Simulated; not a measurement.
**The cluster Ag₃H₄ (doublet): single points with varied inputs**

How do the results and run time of the cluster Ag₃H₄ (doublet) respond when the settings are drawn wide?

Method: the settings change from run to run; program: unnamed code, Gaussian basis.

3 further runs of the same task are left out: 3 set aside as unsound or not needed.

### 1 The geometry

The geometry comes from an earlier relaxation with PBE0-D4 in a triple-zeta def2 set; it is a stationary point, not always the lowest conformer. Ag takes a core potential in def2 sets; no spin-orbit term is included.

7 atoms, charge 0, spin multiplicity 2.

Atoms are counted from 1 here; the program's logs count them from 0.

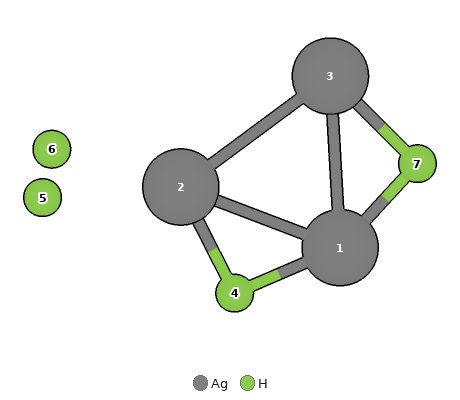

The geometry (silver grey, hydrogen green); atoms are numbered from 1 in the order of the file.

### 2 wB97/def2-SVPD

Input file in.yaml:

```yaml
crystal:
  periodic: [false, false, false]
  atoms:
    - {symbol: Ag, position_ang: [-1.033520, -1.711032, 0.255121]}
    - {symbol: Ag, position_ang: [0.054581, 0.723757, -0.152175]}
    - {symbol: Ag, position_ang: [1.644681, -1.564003, 0.499118]}
    - {symbol: H, position_ang: [-1.646481, -0.098618, -0.152309]}
    - {symbol: H, position_ang: [0.015793, 2.841100, -0.599195]}
    - {symbol: H, position_ang: [0.761243, 2.701529, -0.486563]}
    - {symbol: H, position_ang: [0.203713, -2.892744, 0.636004]}
basis:
  gaussian: {orbitals: def2-SVPD}
magnetization: {spin_polarized: true, initial_magnetization: 1}
hamiltonian: {xc: {name: wB97}}
```

On the command line:

```console
$ dft run in.yaml --threads 4 --pin off --events-out ev --progress --plain --max-ram 3916MiB
```

Output:

```text
Functional definition: wB97
  name "wB97"
  cite "Chai & Head-Gordon, J. Chem. Phys. 128, 084106 (2008) doi:10.1063/1.2834918"
  cite "Becke, J. Chem. Phys. 107, 8554 (1997) doi:10.1063/1.475007"
  parameter omega = 0.4/bohr
  parameter cx1 = 1.13116
  parameter cx2 = -2.74915
  parameter cx3 = 12.0900
  parameter cx4 = -5.71642
  parameter css1 = -2.55352
  parameter css2 = 11.8926
  parameter css3 = -26.9452
  parameter css4 = 17.0927
  parameter cos1 = 3.99051
  parameter cos2 = -17.0066
  parameter cos3 = 1.07292
  parameter cos4 = 8.88211
  # The coefficients of nought are those of the uniform gas.
  exchange = spin_sum(e_x_unif_sr(omega)*poly(b97_u_x, 1, cx1, cx2, cx3, cx4)) + exact_x_lr(omega)
  correlation = spin_sum(e_c_pw_same_spin*poly(b97_u_same, 1, css1, css2, css3, css4))
      + integral(e_c_pw_opposite_spin*poly(b97_u_opposite, 1, cos1, cos2, cos3, cos4))
1096 factors; their error is unknown
438 factors; integrals over basis functions are off by at most 3.7e-5 eV
mean field evaluation 1: about -12057.4099 eV, gradient 3.0e1 eV
mean field evaluation 2: about -12058.3611 eV, gradient 3.4e1 eV
mean field evaluation 4: about -12062.2578 eV, gradient 9.5e-1 eV
mean field evaluation 8: about -12062.2641 eV, gradient 1.2e-1 eV
mean field evaluation 16: about -12062.2426 eV, gradient 1.3e-3 eV
mean field -12062.24258497 eV, -443.2792389159 hartree, gradient 3.7e-5 eV, S^2 0.756458; 0 other end points of the search recorded, 0 dependent functions left out
reference -12062.24257794 eV, -443.2792386576 hartree; 31, 30 occupied and 103, 104 virtual orbitals, 1096 factors
Total energy: -12062.24257794 eV, -443.2792386576 hartree
```

Wall time 18 s (4 threads of Arm Neoverse N1, shared host).

⟨S²⟩ 0.756.

### 3 BHLYP/def2-TZVP

Changes to in.yaml since step 2:

```diff
@@ -11,4 +11,5 @@
 basis:
-  gaussian: {orbitals: def2-SVPD}
+  gaussian: {orbitals: def2-TZVP}
 magnetization: {spin_polarized: true, initial_magnetization: 1}
-hamiltonian: {xc: {name: wB97}}
+hamiltonian: {xc: {name: BHLYP}}
+output: {forces: true}
```

Same command.

Output, cut to the lines that bear on the results:

```text
Functional definition: BHLYP
  name "BHLYP"
  cite "Becke, J. Chem. Phys. 98, 1372 (1993) doi:10.1063/1.464304"
  cite "Becke, Phys. Rev. A 38, 3098 (1988) doi:10.1103/PhysRevA.38.3098"
  cite "Lee, Yang & Parr, Phys. Rev. B 37, 785 (1988) doi:10.1103/PhysRevB.37.785"
[...]
1364 factors; integrals over basis functions are off by at most 7.3e-4 eV
[...]
mean field -12055.71961369 eV, -443.0395241429 hartree, gradient 7.2e-5 eV, S^2 0.756355; 0 other end points of the search recorded, 0 dependent functions left out
[...]
reference -12055.71979289 eV, -443.0395307283 hartree; 31, 30 occupied and 113, 114 virtual orbitals, 1364 factors
Total energy: -12055.71979289 eV, -443.0395307283 hartree
Atom 0 at    -1.033520    -1.711032     0.255121 Å, force    -0.311864    -0.201462     0.011404 eV/Å
Atom 1 at     0.054581     0.723757    -0.152175 Å, force     0.045707     0.175085    -0.032044 eV/Å
Atom 2 at     1.644681    -1.564003     0.499118 Å, force     0.296696    -0.058380     0.043113 eV/Å
Atom 3 at    -1.646481    -0.098618    -0.152309 Å, force    -0.083054     0.056291    -0.021391 eV/Å
Atom 4 at     0.015793     2.841100    -0.599195 Å, force     0.436744    -0.003726     0.050400 eV/Å
Atom 5 at     0.761243     2.701529    -0.486563 Å, force    -0.419171     0.148204    -0.079278 eV/Å
Atom 6 at     0.203713    -2.892744     0.636004 Å, force     0.034942    -0.116013     0.027798 eV/Å
Dipole moment:     0.152855     0.475998    -0.085104 e Å
```

Run time: 9.5 s. Hardware: 4 threads of Arm Neoverse N1, shared host; peak memory 0.55 GiB.

Largest force 0.452 eV/Å, dipole 2.44 D, ⟨S²⟩ 0.756.

### 4 wB97X/def2-mTZVPP

Options: charge -1, multiplicity 1, atoms shaken by 0.15 Å, the search for lower states set to light.

Input file in.yaml:

```yaml
crystal:
  periodic: [false, false, false]
  atoms:
    - {symbol: Ag, position_ang: [-1.225340, -1.630900, 0.148283]}
    - {symbol: Ag, position_ang: [0.101973, 0.573598, -0.183630]}
    - {symbol: Ag, position_ang: [1.535024, -1.126784, 0.798510]}
    - {symbol: H, position_ang: [-1.696478, -0.174060, 0.020183]}
    - {symbol: H, position_ang: [0.032846, 2.937692, -0.710031]}
    - {symbol: H, position_ang: [0.926297, 2.697950, -0.565299]}
    - {symbol: H, position_ang: [0.256035, -2.905410, 0.646581]}
basis:
  gaussian: {orbitals: def2-mTZVPP}
total_charge: -1
hamiltonian: {xc: {name: wB97X}}
scf: {lower_state_search: light}
```

Same command.

Output, cut to the lines that bear on the results:

```text
Functional definition: wB97X
  name "wB97X"
  cite "Chai & Head-Gordon, J. Chem. Phys. 128, 084106 (2008) doi:10.1063/1.2834918"
  cite "Becke, J. Chem. Phys. 107, 8554 (1997) doi:10.1063/1.475007"
[...]
  # The coefficients of nought are those of the uniform gas.
[...]
      + exact_x_lr(omega)
[...]
      + integral(e_c_pw_opposite_spin*poly(b97_u_opposite, 1, cos1, cos2, cos3, cos4))
1306 factors; their error is unknown
292 factors; integrals over basis functions are off by at most 1.7e-5 eV
[...]
mean field -12065.90711589 eV, -443.4139079435 hartree, gradient 4.2e-5 eV, S^2 0.000000; 0 other end points of the search recorded, 0 dependent functions left out
reference -12065.90707696 eV, -443.4139065127 hartree; 31, 31 occupied and 88, 88 virtual orbitals, 1306 factors
Total energy: -12065.90707696 eV, -443.4139065127 hartree
```

Run time: 7.5 s. Hardware: 4 threads of Arm Neoverse N1, shared host.

### 5 r2SCAN0/def2-TZVPD

This run has finite nuclei.

Input file in.yaml:

```yaml
crystal:
  periodic: [false, false, false]
  atoms:
    - {symbol: Ag, position_ang: [-1.033520, -1.711032, 0.255121]}
    - {symbol: Ag, position_ang: [0.054581, 0.723757, -0.152175]}
    - {symbol: Ag, position_ang: [1.644681, -1.564003, 0.499118]}
    - {symbol: H, position_ang: [-1.646481, -0.098618, -0.152309]}
    - {symbol: H, position_ang: [0.015793, 2.841100, -0.599195]}
    - {symbol: H, position_ang: [0.761243, 2.701529, -0.486563]}
    - {symbol: H, position_ang: [0.203713, -2.892744, 0.636004]}
basis:
  gaussian: {orbitals: def2-TZVPD, nuclear_model: gaussian}
magnetization: {spin_polarized: true, initial_magnetization: 1}
hamiltonian: {xc: {name: r2SCAN0}}
output: {forces: true}
```

The command is unchanged.

Output, cut to the lines that bear on the results:

```text
Functional definition: r2SCAN0
  name "r2SCAN0"
  cite "Bursch, Neugebauer, Ehlert & Grimme, J. Chem. Phys. 156, 134105 (2022) doi:10.1063/5.0086040"
  cite "Furness, Kaplan, Ning, Perdew & Sun, J. Phys. Chem. Lett. 11, 8208 (2020) doi:10.1021/acs.jpclett.0c02405"
  cite "Furness, Kaplan, Ning, Perdew & Sun, J. Phys. Chem. Lett. 11, 9248 (2020) doi:10.1021/acs.jpclett.0c03077"
  parent r2scan
[...]
1362 factors; their error is unknown
[...]
mean field -12065.00039937 eV, -443.3805867257 hartree, gradient 3.0e-5 eV, S^2 0.758739; 0 other end points of the search recorded, 0 dependent functions left out
[...]
reference -12065.00042124 eV, -443.3805875296 hartree; 31, 30 occupied and 125, 126 virtual orbitals, 1362 factors
Total energy: -12065.00042124 eV, -443.3805875296 hartree
Atom 0 at    -1.033520    -1.711032     0.255121 Å, force     0.141322     0.086751    -0.003448 eV/Å
Atom 1 at     0.054581     0.723757    -0.152175 Å, force    -0.030204    -0.114121     0.022840 eV/Å
Atom 2 at     1.644681    -1.564003     0.499118 Å, force    -0.151738     0.027419    -0.021204 eV/Å
Atom 3 at    -1.646481    -0.098618    -0.152309 Å, force     0.044662    -0.015487     0.007114 eV/Å
Atom 4 at     0.015793     2.841100    -0.599195 Å, force     0.203617    -0.047208     0.033345 eV/Å
Atom 5 at     0.761243     2.701529    -0.486563 Å, force    -0.205513     0.021578    -0.028953 eV/Å
Atom 6 at     0.203713    -2.892744     0.636004 Å, force    -0.002146     0.041068    -0.009693 eV/Å
Dipole moment:     0.133093     0.461581    -0.084049 e Å
```

It took 20 s on 4 threads of Arm Neoverse N1, shared host; peak memory 0.66 GiB.

Largest force 0.212 eV/Å, dipole 2.34 D, ⟨S²⟩ 0.759.

### 6 The runs in one table

| level | charge | multiplicity | geometry | functions | energy (eV) | time |
| --- | --- | --- | --- | --- | --- | --- |
| wB97/def2-SVPD | 0 | 2 | relaxed | 134 | -12062.243 | 18 s |
| BHLYP/def2-TZVP | 0 | 2 | relaxed | 144 | -12055.720 | 9.5 s |
| wB97X/def2-mTZVPP | -1 | 1 | shaken | 119 | -12065.907 | 7.5 s |
| r2SCAN0/def2-TZVPD | 0 | 2 | relaxed | 156 | -12065.000 | 20 s |

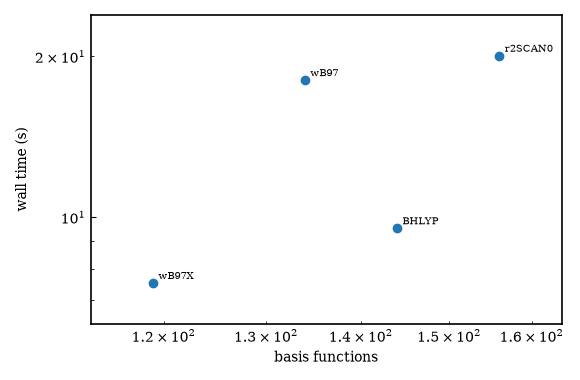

Wall time against the number of basis functions (shared host).

### 7 Summary of results

| quantity | value |
| --- | --- |
| runs | 4 |
| quickest | wB97X/def2-mTZVPP, 7.5 s |
| slowest | r2SCAN0/def2-TZVPD, 20 s |
| spread of total energies, same state and geometry | 9.3 eV |
| dipole, same state and geometry | 2.34 to 2.44 D |

What this shows: Run time spans a factor of 3, from wB97X/def2-mTZVPP to r2SCAN0/def2-TZVPD. The jobs differ in tasks and options as well as level. Total energies at one charge and spin differ by 9 eV between levels, so only differences within one level mean anything. At the PBE0-D4/def2-TZVP geometry and in the same state, runs without warnings or point charges leave forces up to 0.45 eV/Å (BHLYP/def2-TZVP).
